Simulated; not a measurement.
## Run report: CH3LiN (charge −1), single-point calculation

The run: single-point calculation of CH3LiN, charge −1. Method and program: RKS PBE0-D4/def2-TZVPPD.

The geometry comes from this level: PBE0-D4/def2-TZVPD.

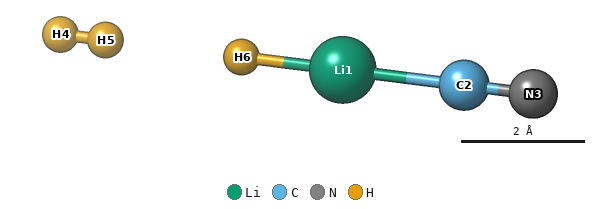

**Figure 1.** The input geometry (ball-and-stick view, seen at a tilt; atoms are numbered from 1 in the order of the input). Sticks mark near contacts.

### Input
```yaml
crystal:
  periodic: [false, false, false]
  atoms:
    - {symbol: Li, position_ang: [-0.723464, -0.184249, 0.282740]}
    - {symbol: C, position_ang: [-2.536861, -0.844160, 0.949549]}
    - {symbol: N, position_ang: [-3.569813, -1.220325, 1.329061]}
    - {symbol: H, position_ang: [3.494681, 1.347865, -1.272033]}
    - {symbol: H, position_ang: [2.822656, 1.104839, -1.022995]}
    - {symbol: H, position_ang: [0.788933, 0.366618, -0.272894]}
basis:
  gaussian: {orbitals: "def2-TZVPPD.json"}
total_charge: -1
hamiltonian: {xc: pbe0, dispersion: d4}
output: {orbitals: {seedname: orbitals}}
```

Launch command:
```bash
dft run in.yaml --threads 2 --pin off --events-out ev --progress --plain --max-ram 4352MiB
```

### Output
```
Functional definition: PBE0
  name "PBE0"
  cite "Adamo & Barone, J. Chem. Phys. 110, 6158 (1999) doi:10.1063/1.478522"
  cite "Perdew, Burke & Ernzerhof, Phys. Rev. Lett. 77, 3865 (1996) doi:10.1103/PhysRevLett.77.3865"
  parent pbe
  parameter a = 0.25
  parameter kappa = 0.804
  parameter beta = 0.06672455060314922
  exchange = (1 - a)*pbe_x(kappa = kappa, mu = beta*pi^2/3) + a*exact_x
  correlation = pbe_c(beta = beta)
686 factors; their error is unknown
mean field evaluation 1: about -2776.6616 eV, gradient 1.8e1 eV
mean field evaluation 2: about -2777.1410 eV, gradient 1.4e1 eV
mean field evaluation 4: about -2777.6969 eV, gradient 1.9e0 eV
mean field evaluation 8: about -2777.7046 eV, gradient 1.9e-2 eV
mean field -2777.71010184 eV, -102.0789634429 hartree, gradient 3.0e-5 eV, S^2 0.000000; 0 other end points of the search recorded, 0 dependent functions left out
reference -2777.71015233 eV, -102.0789652985 hartree; 10, 10 occupied and 137, 137 virtual orbitals, 686 factors
Total energy: -2777.76079721 eV, -102.0808264635 hartree
```

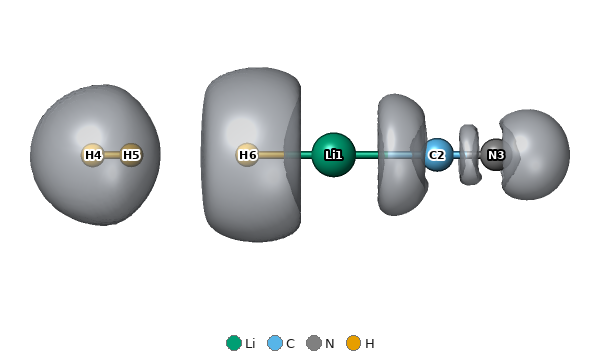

**Figure 2.** Isosurface of the ELF at 0.8 (grey), seen from the side. Only the valence region is drawn (cores and ρ < 0.01 e/Å³ removed). Values along the shortest contacts: C–N (1.16 Å): the ELF peaks at about 0.90 between the atoms (a double or triple bond).

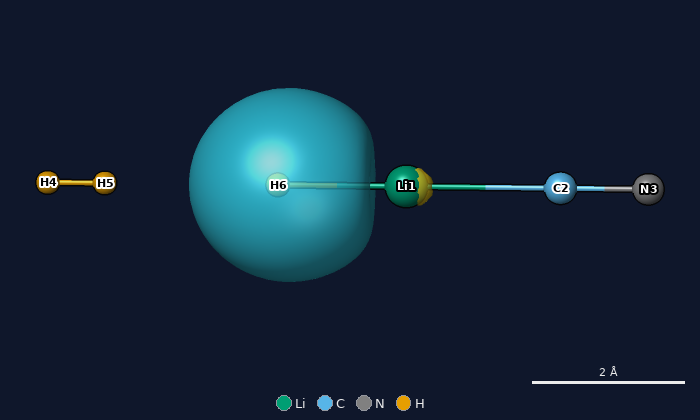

**Figure 3.** One frontier orbital at ±0.15 Å⁻³ᐟ² (yellow and cyan are the two phases), seen from the side. The HOMO, at −1.51 eV. Its weight (Hirshfeld) is mainly on H6 (70 %) and Li1 (25 %); it is of σ type.

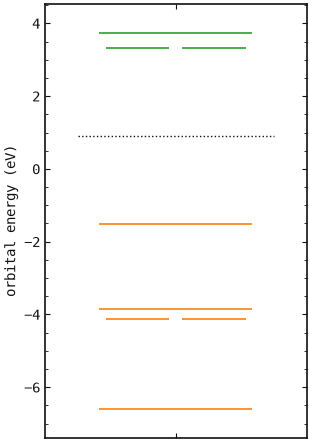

**Figure 4.** Orbital energies near the frontier; the dotted line parts filled from empty levels, and levels within 0.02 eV of each other stand side by side. Highest filled −1.51 eV, lowest empty 3.33 eV, 4.84 eV apart.

### Summary

```json
{"quantity": "outcome", "value": "converged"}
{"quantity": "total energy", "value": "−2777.7608 eV"}
{"quantity": "mean-field energy", "value": "−2777.7102 eV"}
{"quantity": "dispersion energy", "value": "−0.0506 eV"}
{"quantity": "SCF solution under orbital rotations", "value": "stable"}
{"quantity": "HOMO", "value": "−1.51 eV"}
{"quantity": "LUMO", "value": "3.33 eV"}
{"quantity": "hardware", "value": "2 threads of Arm Neoverse V2, 95 GiB of memory available, shared host"}
{"quantity": "wall time", "value": "1.1 s (CPU time 2 s)"}
{"quantity": "peak memory", "value": "0.33 GiB"}
```
